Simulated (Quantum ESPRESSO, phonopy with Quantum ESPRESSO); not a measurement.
# ZrO2 (Fm-3m): phonons against volume, part 6 of 8

Aim: how the vibrations of ZrO2 shift with volume, and the expansion that follows.

Quantum ESPRESSO 7.5; DFT LDA, scalar-relativistic, plane waves, GBRV ultrasoft pseudopotentials.

So far. Step 5 (Born charges and dielectric tensor): The Born charges sum to zero within 0.0038 e; the rest is removed before use. Acoustic frequencies in this log differ from zero by the error of the sum rule, which ph.x does not impose. Step 6 (A displaced supercell): At this level the gap is 3.35 eV on the k-mesh of the self-consistent run, which can miss the band edges.

The database entry behind the starting cell differs from later determinations by our own check (about 0.5 % short), so it need not match the best structure at ambient conditions.

**8. Lattice dynamics at this volume, V/V0 1**

This step: DFT LDA, scalar-relativistic, plane waves, GBRV ultrasoft pseudopotentials (phonopy with Quantum ESPRESSO 4.10.0 / 7.5).

It took 2.6 min on 8 threads of Intel Xeon at 2.70GHz, shared host.

Numbers from this step:

```
point group                  : m-3m
highest frequency            : 693 cm⁻¹
lowest frequency on the path : -190.7 cm⁻¹
```

Phonopy, LO-TO term from ph.x's tensors. The phonon branches at the labelled points (cm⁻¹):

```csv
point,branch 1,branch 2,branch 3,branch 4,branch 5,branch 6,branch 7,branch 8,branch 9
Γ,0,0,0,265,265,582,582,582,665
X,-191,139,139,320,320,360,564,564,693
U,87,142,206,304,352,365,547,578,662
jump to K,88,142,206,303,352,365,547,578,662
Γ,0,0,0,265,265,582,582,582,665
L,127,127,268,410,410,516,517,517,594
W,144,196,206,262,262,474,474,631,634
X,-191,139,139,320,320,360,564,564,693
```

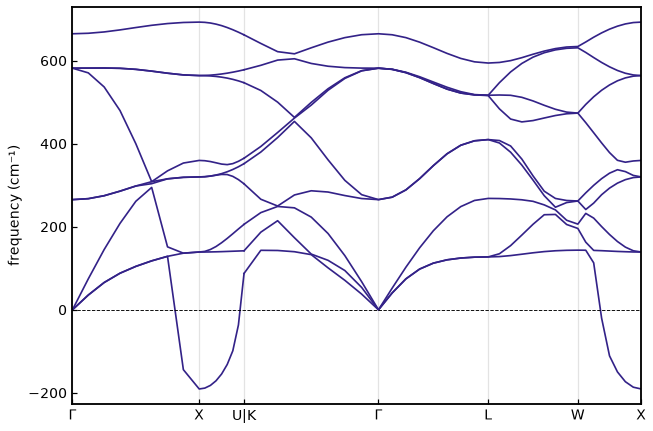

Phonon branches along the path.

The modes has structure finer than the step of the table below, so its rows give means over 50 cm⁻¹, whole bins alone (the curve runs from -195 to 724 cm⁻¹). Peaks (cm⁻¹: height): O 313.6: 0.0159, 579.2: 0.0292; Zr 134.6: 0.0424, 261.6: 0.0147.

Phonopy on the run's constants, 19x19x19 mesh, Gaussian sigma 6.6 cm⁻¹. The modes by wavenumber; means over each step; values in 1/cm⁻¹/cell:

```csv
wavenumber (cm⁻¹),O,Zr
-150,3.7e-4,0
-100,4.8e-4,0
-50,2.2e-4,0
0,2.4e-5,1.8e-5
50,4.5e-4,6.2e-4
100,0.00120,0.00830
150,0.00173,0.0223
200,0.00274,0.00806
250,0.00557,0.0105
300,0.0139,0.00648
350,0.0117,0.00187
400,0.0110,2.9e-4
450,0.00874,1.8e-4
500,0.0106,5.5e-5
550,0.0164,5.9e-5
600,0.0208,3.1e-4
650,0.0120,8.8e-4
```

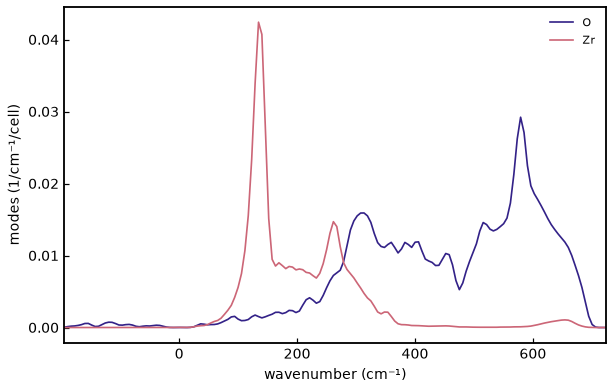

Modes, plotted against wavenumber.

No LO-TO term. The modes at Γ (shares of kinetic energy by element, %):

```csv
mode,frequency (cm⁻¹),symmetry,Zr %,O %
1,0.0,T1u,74,26
2,0.0,T1u,74,26
3,0.0,T1u,74,26
4,265.4,T1u,26,74
5,265.4,T1u,26,74
6,265.4,T1u,26,74
7,582.0,T2g,0,100
8,582.0,T2g,0,100
9,582.0,T2g,0,100
```

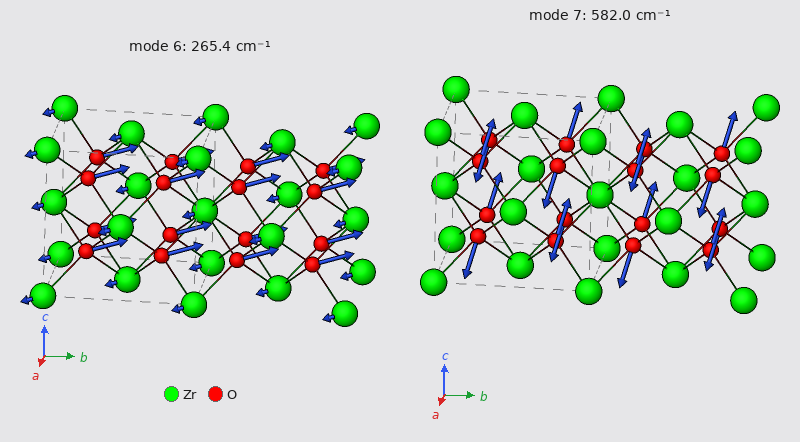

Displacement patterns of modes 6 and 7 at Γ; arrows are exaggerated. 1×2×1 conventional cells are drawn. Some periodic images of atoms are drawn too.

The lowest frequency on the path is -191 cm⁻¹, so the cell is unstable here and gives no valid free energy.

The time given is that of the 2 pw.x runs on displaced cells behind this step.

**9. Self-consistent run, V/V0 1.015**

A tight ground state at this cell gives the energy of this member; its pressure is the stress at this cutoff, which can carry an offset from the finite basis.

This step: DFT LDA, scalar-relativistic, plane waves, GBRV ultrasoft pseudopotentials (Quantum ESPRESSO 7.5).

System of this step: ZrO2. The structure is cubic, space group Fm-3m (No. 225). The conventional cell has a = 5.053 Å, b = 5.053 Å, c = 5.053 Å, α = 90.00°, β = 90.00°, γ = 90.00°. Nearest to Zr lie 8 O at 2.19 Å. O has 4 Zr at 2.19 Å nearest. Farther neighbours and most contacts between anions are not listed.

scf.in

```
&CONTROL
  calculation = 'scf'
  prefix      = 'x'
  outdir      = './tmp'
  pseudo_dir  = './pseudo'
  tprnfor     = .true.
  tstress     = .true.
/
&SYSTEM
  ibrav       = 0
  nat         = 3
  ntyp        = 2
  ecutwfc     = 45.0
  ecutrho     = 270.0
  occupations = 'fixed'
  nbnd        = 14
/
&ELECTRONS
  conv_thr         = 1.0d-12
  mixing_beta      = 0.7
  electron_maxstep = 100
/
ATOMIC_SPECIES
 Zr     91.2240  Zr.upf
 O      15.9990  O.upf
CELL_PARAMETERS angstrom
     0.000000000    2.526621394    2.526621394
     2.526621394    0.000000000    2.526621394
     2.526621394    2.526621394    0.000000000
ATOMIC_POSITIONS crystal
 Zr     0.000000000   0.000000000   0.000000000
 O      0.250000000   0.250000000   0.250000000
 O      0.750000000   0.750000000   0.750000000
K_POINTS automatic
 8 8 8 0 0 0
```

Started as:

```console
$ OMP_NUM_THREADS=1 mpirun -n 8 pw.x -nk 8 -in scf.in > scf.out
```

The program printed:

```text
[banner, memory and clock lines left out]
Program PWSCF v.7.5

     Message from routine setup:
     using ibrav=0 with symmetry is DISCOURAGED, use correct ibrav instead

     G-vector sticks info

     bravais-lattice index     =            0
     lattice parameter (alat)  =       6.7523  a.u.
     unit-cell volume          =     217.6943 (a.u.)^3
     number of atoms/cell      =            3
     number of atomic types    =            2
     number of electrons       =        24.00
[...]
atom    3 type  2   force =    -0.00000000    0.00000000   -0.00000000

     Total force =     0.000000     Total SCF correction =     0.000000

     Computing stress (Cartesian axis) and pressure

     negative rho (up, down):  6.467E-02 0.000E+00
          total   stress  (Ry/bohr**3)                   (kbar)     P=      -38.75
[...]
0.00000000  -0.00026341   0.00000000            0.00      -38.75        0.00
   0.00000000   0.00000000  -0.00026341            0.00        0.00      -38.75

     XML data file, charge density, pseudopotentials, collected wavefunctions
[key lines of the parts left out:]
!    total energy              =    -164.35883086 Ry
convergence has been achieved in  13 iterations
```

The job ended after 3.6 s (8 MPI ranks; 26 s of CPU time).

At this level the gap is 3.31 eV on the k-mesh of the self-consistent run, which can miss the band edges.

**10. Zone-centre response**

In a polar crystal the Born charges and ε∞ give the long-range dipole term that a finite supercell misses. They are those of this k-mesh and were not tested on a denser one; where the gap is small they converge slowly, and the LO modes with them.

ph.in

```
phonons
&INPUTPH
  prefix = 'x'
  outdir = './tmp'
  fildyn = 'x.dyn'
  tr2_ph = 1.0d-18
  epsil  = .true.
/
0.000000000 0.000000000 0.000000000
```

scf.in is that of step 9.

Started as:

```console
$ OMP_NUM_THREADS=1 mpirun -n 8 ph.x -nk 8 -in ph.in > ph.out
```

The program printed:

```text
[banner, memory and clock lines left out]
Program PHONON v.7.5

     ./tmp/x.save/

     IMPORTANT: XC functional enforced from input :
     Exchange-correlation= PZ
                           (   1   1   0   0   0   0   0)
     Any further DFT definition will be discarded
     Please, verify this is what you really want

     G-vector sticks info

     Check: negative core charge=   -0.000003

     negative rho (up, down):  6.467E-02 0.000E+00
     Reading collected, re-writing distributed wavefunctions in ./tmp/

     Number and degeneracy of irreps per q-point
[...]
freq (    1) =      -0.230008 [THz] =      -7.672237 [cm-1]
     freq (    2) =      -0.230008 [THz] =      -7.672237 [cm-1]
     freq (    3) =      -0.230008 [THz] =      -7.672237 [cm-1]
[...]
freq (    8) =      17.045341 [THz] =     568.571363 [cm-1]
     freq (    9) =      17.045341 [THz] =     568.571363 [cm-1]
 **************************************************************************

     Mode symmetry, O_h (m-3m)  point group:

     freq (   1-   3) =         -7.7  [cm-1]   --> T_1u G_15  G_4- I
     freq (   4-   6) =        248.0  [cm-1]   --> T_1u G_15  G_4- I
     freq (   7-   9) =        568.6  [cm-1]   --> T_2g G_25' G_5+ R
```

It took 55 s on 8 MPI ranks; 7.2 min of CPU time.

The Born charges sum to zero within 0.0038 e; the rest is removed before use. Acoustic frequencies in this log differ from zero by the error of the sum rule, which ph.x does not impose.

**11. Forces on a displaced cell**

One atom (for the harmonic constants) or a pair of atoms (for the cubic ones) is moved by a few hundredths of an ångström; the forces on all atoms give a column of force constants. The threshold is tight because the forces are small.

System of this step: ZrO2. Symmetry: Imm2, No. 44, orthorhombic system. The conventional cell has a = 7.146 Å, b = 10.106 Å, c = 7.146 Å, α = 90.00°, β = 90.00°, γ = 90.00°. Nearest to Zr lie 8 O at 2.17 to 2.20 Å. Nearest to Zr lie 8 O at 2.19 Å. Zr has 8 O at 2.19 Å nearest. Nearest to O lie 4 Zr at 2.17 to 2.19 Å. Farther neighbours and most contacts between anions are not listed.

disp-00001.in

```
&CONTROL
  calculation = 'scf'
  prefix      = 'x'
  outdir      = './tmp'
  pseudo_dir  = './pseudo'
  tprnfor     = .true.
  disk_io     = 'none'
/
&SYSTEM
  ibrav       = 0
  nat         = 24
  ntyp        = 2
  ecutwfc     = 45.0
  ecutrho     = 270.0
  occupations = 'fixed'
  nbnd        = 98
/
&ELECTRONS
  conv_thr         = 1.0d-11
  mixing_beta      = 0.7
  electron_maxstep = 100
/
ATOMIC_SPECIES
 Zr     91.2240  Zr.upf
 O      15.9990  O.upf
CELL_PARAMETERS angstrom
     0.000000000    5.053242787    5.053242787
     5.053242787    0.000000000    5.053242787
     5.053242787    5.053242787    0.000000000
ATOMIC_POSITIONS crystal
 Zr     0.002798626   0.000000000   0.000000000
 Zr     0.500000000   0.000000000   0.000000000
 Zr     0.000000000   0.500000000   0.000000000
 Zr     0.500000000   0.500000000   0.000000000
 Zr     0.000000000   0.000000000   0.500000000
 Zr     0.500000000   0.000000000   0.500000000
 Zr     0.000000000   0.500000000   0.500000000
 Zr     0.500000000   0.500000000   0.500000000
 O      0.125000000   0.125000000   0.125000000
 O      0.625000000   0.125000000   0.125000000
 O      0.125000000   0.625000000   0.125000000
 O      0.625000000   0.625000000   0.125000000
 O      0.125000000   0.125000000   0.625000000
 O      0.625000000   0.125000000   0.625000000
 O      0.125000000   0.625000000   0.625000000
 O      0.625000000   0.625000000   0.625000000
 O      0.375000000   0.375000000   0.375000000
 O      0.875000000   0.375000000   0.375000000
 O      0.375000000   0.875000000   0.375000000
 O      0.875000000   0.875000000   0.375000000
 O      0.375000000   0.375000000   0.875000000
 O      0.875000000   0.375000000   0.875000000
 O      0.375000000   0.875000000   0.875000000
 O      0.875000000   0.875000000   0.875000000
K_POINTS automatic
 3 3 3 0 0 0
```

Started as:

```console
$ OMP_NUM_THREADS=1 mpirun -n 4 pw.x -nk 4 -in disp-00001.in > disp-00001.out
```

The program printed:

```text
[banner, memory and clock lines left out]
Program PWSCF v.7.5

     Message from routine setup:
     using ibrav=0 with symmetry is DISCOURAGED, use correct ibrav instead

     G-vector sticks info

     bravais-lattice index     =            0
     lattice parameter (alat)  =      13.5047  a.u.
     unit-cell volume          =    1741.5546 (a.u.)^3
     number of atoms/cell      =           24
     number of atomic types    =            2
     number of electrons       =       192.00
[...]
atom    1 type  1   force =     0.00000000   -0.00790589   -0.00790589
     atom    2 type  1   force =    -0.00000000    0.00492686    0.00492686
     atom    3 type  1   force =     0.00241377   -0.00246155    0.00251238
[...]
atom   23 type  2   force =     0.00037867    0.00047017    0.00047017
     atom   24 type  2   force =    -0.00053780    0.00028533    0.00028533

     Total force =     0.016050     Total SCF correction =     0.000001
     Message from routine punch:
     Nothing written, as per user request (disk_io='none')
[key lines of the parts left out:]
!    total energy              =   -1314.87041610 Ry
convergence has been achieved in  18 iterations
```

Elapsed: 1.8 min, on 4 MPI ranks.

**12. Lattice dynamics at this volume, V/V0 1.015**

This step: DFT LDA, scalar-relativistic, plane waves, GBRV ultrasoft pseudopotentials (phonopy with Quantum ESPRESSO 4.10.0 / 7.5).

It took 2.6 min on 8 threads; 18 min of CPU time.

The lowest frequency on the path is -202 cm⁻¹, so the cell is unstable here and gives no valid free energy. The highest zone-centre mode (no LO–TO term) moved by -2.3 % for a volume change of +1.5 %.

The time given is that of the 2 pw.x runs on displaced cells behind this step.

**13. Self-consistent run, V/V0 0.985**

A tight ground state at this cell gives the energy of this member; its pressure is the stress at this cutoff, which can carry an offset from the finite basis.

This step: DFT LDA, scalar-relativistic, plane waves, GBRV ultrasoft pseudopotentials (Quantum ESPRESSO 7.5).

System of this step: ZrO2. Symmetry: Fm-3m, No. 225, cubic system. The conventional cell has a = 5.003 Å, b = 5.003 Å, c = 5.003 Å, α = 90.00°, β = 90.00°, γ = 90.00°. Nearest to Zr lie 8 O at 2.17 Å. Nearest to O lie 4 Zr at 2.17 Å. Farther neighbours and most contacts between anions are not listed.

scf.in, as its differences from that of step 10:

```diff
@@ -26,5 +26,5 @@
 CELL_PARAMETERS angstrom
-     0.000000000    2.526621394    2.526621394
-     2.526621394    0.000000000    2.526621394
-     2.526621394    2.526621394    0.000000000
+     0.000000000    2.501479214    2.501479214
+     2.501479214    0.000000000    2.501479214
+     2.501479214    2.501479214    0.000000000
 ATOMIC_POSITIONS crystal
```

Started as:

```console
$ OMP_NUM_THREADS=1 mpirun -n 8 pw.x -nk 8 -in scf.in > scf.out
```

The program printed:

```text
[banner, memory and clock lines left out]
Program PWSCF v.7.5

     Message from routine setup:
     using ibrav=0 with symmetry is DISCOURAGED, use correct ibrav instead

     G-vector sticks info

     bravais-lattice index     =            0
     lattice parameter (alat)  =       6.6851  a.u.
     unit-cell volume          =     211.2600 (a.u.)^3
     number of atoms/cell      =            3
     number of atomic types    =            2
     number of electrons       =        24.00
[...]
atom    3 type  2   force =    -0.00000000    0.00000000    0.00000000

     Total force =     0.000000     Total SCF correction =     0.000000

     Computing stress (Cartesian axis) and pressure

     negative rho (up, down):  6.439E-02 0.000E+00
          total   stress  (Ry/bohr**3)                   (kbar)     P=       42.60
[...]
0.00000000   0.00028957   0.00000000            0.00       42.60        0.00
   0.00000000   0.00000000   0.00028957            0.00        0.00       42.60

     XML data file, charge density, pseudopotentials, collected wavefunctions
[key lines of the parts left out:]
!    total energy              =    -164.35871712 Ry
convergence has been achieved in  19 iterations
```

Elapsed: 4.3 s, on 8 MPI ranks.

The run ends at a pressure of 4.26 GPa.

**14. Born charges and dielectric tensor**

In a polar crystal the Born charges and ε∞ give the long-range dipole term that a finite supercell misses. They are those of this k-mesh and were not tested on a denser one; where the gap is small they converge slowly, and the LO modes with them.

ph.in is that of step 10.

scf.in is that of step 13.

Started as:

```console
$ OMP_NUM_THREADS=1 mpirun -n 8 ph.x -nk 8 -in ph.in > ph.out
```

The program printed:

```text
[banner, memory and clock lines left out]
Program PHONON v.7.5

     ./tmp/x.save/

     IMPORTANT: XC functional enforced from input :
     Exchange-correlation= PZ
                           (   1   1   0   0   0   0   0)
     Any further DFT definition will be discarded
     Please, verify this is what you really want

     G-vector sticks info

     Check: negative core charge=   -0.000003

     negative rho (up, down):  6.439E-02 0.000E+00
     Reading collected, re-writing distributed wavefunctions in ./tmp/

     Number and degeneracy of irreps per q-point
[...]
freq (    1) =      -0.207805 [THz] =      -6.931637 [cm-1]
     freq (    2) =      -0.207805 [THz] =      -6.931637 [cm-1]
     freq (    3) =      -0.207805 [THz] =      -6.931637 [cm-1]
[...]
freq (    8) =      17.846200 [THz] =     595.285141 [cm-1]
     freq (    9) =      17.846200 [THz] =     595.285141 [cm-1]
 **************************************************************************

     Mode symmetry, O_h (m-3m)  point group:

     freq (   1-   3) =         -6.9  [cm-1]   --> T_1u G_15  G_4- I
     freq (   4-   6) =        281.7  [cm-1]   --> T_1u G_15  G_4- I
     freq (   7-   9) =        595.3  [cm-1]   --> T_2g G_25' G_5+ R
```

Run time: 51 s. Hardware: 8 MPI ranks.

ε∞:

```
5.79 0.00 0.00
0.00 5.79 0.00
0.00 0.00 5.79
```

The Born charges sum to zero within 0.0038 e; the rest is removed before use. Acoustic frequencies in this log differ from zero by the error of the sum rule, which ph.x does not impose.

**15. A displaced supercell**

One atom (for the harmonic constants) or a pair of atoms (for the cubic ones) is moved by a few hundredths of an ångström; the forces on all atoms give a column of force constants. The threshold is tight because the forces are small.

System of this step: ZrO2. The structure is orthorhombic, space group Imm2 (No. 44). Conventional cell: a = 7.075 Å, b = 10.006 Å, c = 7.075 Å, α = 90.00°, β = 90.00°, γ = 90.00°. Nearest to Zr lie 8 O at 2.15 to 2.18 Å. Nearest to Zr lie 8 O at 2.17 Å. Nearest to O lie 4 Zr at 2.15 to 2.17 Å. Farther neighbours and most contacts between anions are not listed.

disp-00001.in, as its differences from that of step 11:

```diff
@@ -26,7 +26,7 @@
 CELL_PARAMETERS angstrom
-     0.000000000    5.053242787    5.053242787
-     5.053242787    0.000000000    5.053242787
-     5.053242787    5.053242787    0.000000000
+     0.000000000    5.002958429    5.002958429
+     5.002958429    0.000000000    5.002958429
+     5.002958429    5.002958429    0.000000000
 ATOMIC_POSITIONS crystal
- Zr     0.002798626   0.000000000   0.000000000
+ Zr     0.002826755   0.000000000   0.000000000
  Zr     0.500000000   0.000000000   0.000000000
```

Started as:

```console
$ OMP_NUM_THREADS=1 mpirun -n 4 pw.x -nk 4 -in disp-00001.in > disp-00001.out
```

The program printed:

```text
[banner, memory and clock lines left out]
Program PWSCF v.7.5

     Message from routine setup:
     using ibrav=0 with symmetry is DISCOURAGED, use correct ibrav instead

     G-vector sticks info

     bravais-lattice index     =            0
     lattice parameter (alat)  =      13.3703  a.u.
     unit-cell volume          =    1690.0801 (a.u.)^3
     number of atoms/cell      =           24
     number of atomic types    =            2
     number of electrons       =       192.00
[...]
atom    1 type  1   force =     0.00000000   -0.00900962   -0.00900962
     atom    2 type  1   force =    -0.00000000    0.00513654    0.00513654
     atom    3 type  1   force =     0.00251890   -0.00254488    0.00261652
[...]
atom   23 type  2   force =     0.00010682    0.00072598    0.00072598
     atom   24 type  2   force =    -0.00028969    0.00052180    0.00052180

     Total force =     0.017504     Total SCF correction =     0.000004
     Message from routine punch:
     Nothing written, as per user request (disk_io='none')
[key lines of the parts left out:]
!    total energy              =   -1314.86948491 Ry
convergence has been achieved in  17 iterations
```

The job ended after 1.8 min (4 MPI ranks).

**16. Phonons, V/V0 0.985**

This step: DFT LDA, scalar-relativistic, plane waves, GBRV ultrasoft pseudopotentials (phonopy with Quantum ESPRESSO 4.10.0 / 7.5).

Elapsed: 2.5 min, on 8 threads.

The lowest frequency on the path is -178 cm⁻¹, so the cell is unstable here and gives no valid free energy. The highest zone-centre mode (no LO–TO term) moved by +2.3 % for a volume change of -1.5 %.

The time given is that of the 2 pw.x runs on displaced cells behind this step.

**17. Ground state at this cell, V/V0 1.03**

A tight ground state at this cell gives the energy of this member; its pressure is the stress at this cutoff, which can carry an offset from the finite basis.

This step: DFT LDA, scalar-relativistic, plane waves, GBRV ultrasoft pseudopotentials (Quantum ESPRESSO 7.5).

System of this step: ZrO2. It takes space group Fm-3m (No. 225, cubic). Conventional cell: a = 5.078 Å, b = 5.078 Å, c = 5.078 Å, α = 90.00°, β = 90.00°, γ = 90.00°. Zr has 8 O at 2.20 Å nearest. Nearest to O lie 4 Zr at 2.20 Å. Farther neighbours and most contacts between anions are not listed.

scf.in, as its differences from that of step 14:

```diff
@@ -26,5 +26,5 @@
 CELL_PARAMETERS angstrom
-     0.000000000    2.501479214    2.501479214
-     2.501479214    0.000000000    2.501479214
-     2.501479214    2.501479214    0.000000000
+     0.000000000    2.539006990    2.539006990
+     2.539006990    0.000000000    2.539006990
+     2.539006990    2.539006990    0.000000000
 ATOMIC_POSITIONS crystal
```

Started as:

```console
$ OMP_NUM_THREADS=1 mpirun -n 8 pw.x -nk 8 -in scf.in > scf.out
```

The program printed:

```text
[banner, memory and clock lines left out]
Program PWSCF v.7.5

     Message from routine setup:
     using ibrav=0 with symmetry is DISCOURAGED, use correct ibrav instead

     G-vector sticks info

     bravais-lattice index     =            0
     lattice parameter (alat)  =       6.7854  a.u.
     unit-cell volume          =     220.9115 (a.u.)^3
     number of atoms/cell      =            3
     number of atomic types    =            2
     number of electrons       =        24.00
[...]
atom    3 type  2   force =     0.00000000    0.00000000    0.00000000

     Total force =     0.000000     Total SCF correction =     0.000000

     Computing stress (Cartesian axis) and pressure

     negative rho (up, down):  6.478E-02 0.000E+00
          total   stress  (Ry/bohr**3)                   (kbar)     P=      -74.89
[...]
0.00000000  -0.00050912   0.00000000            0.00      -74.89        0.00
   0.00000000   0.00000000  -0.00050912            0.00        0.00      -74.89

     XML data file, charge density, pseudopotentials, collected wavefunctions
[key lines of the parts left out:]
!    total energy              =    -164.35762072 Ry
convergence has been achieved in  16 iterations
```

It took 5.4 s on 8 MPI ranks; 40 s of CPU time.

The run ends at a pressure of -7.49 GPa.

(Part 6 of 8 ends here.)

[Logs are printed without paths, hosts, clocks, repeated set-up lines and the standing remarks that a program may print on its own settings, such as how far it seeks lower states.]

[Hosts, paths, dates, database ids (printed as entryN), source tags and the programs' standing remarks are cut or masked in the printed files.]

[A step with changed settings may run another functional than the one named; its input shows which.]

[Of the runs on displaced cells, only some may be shown.]
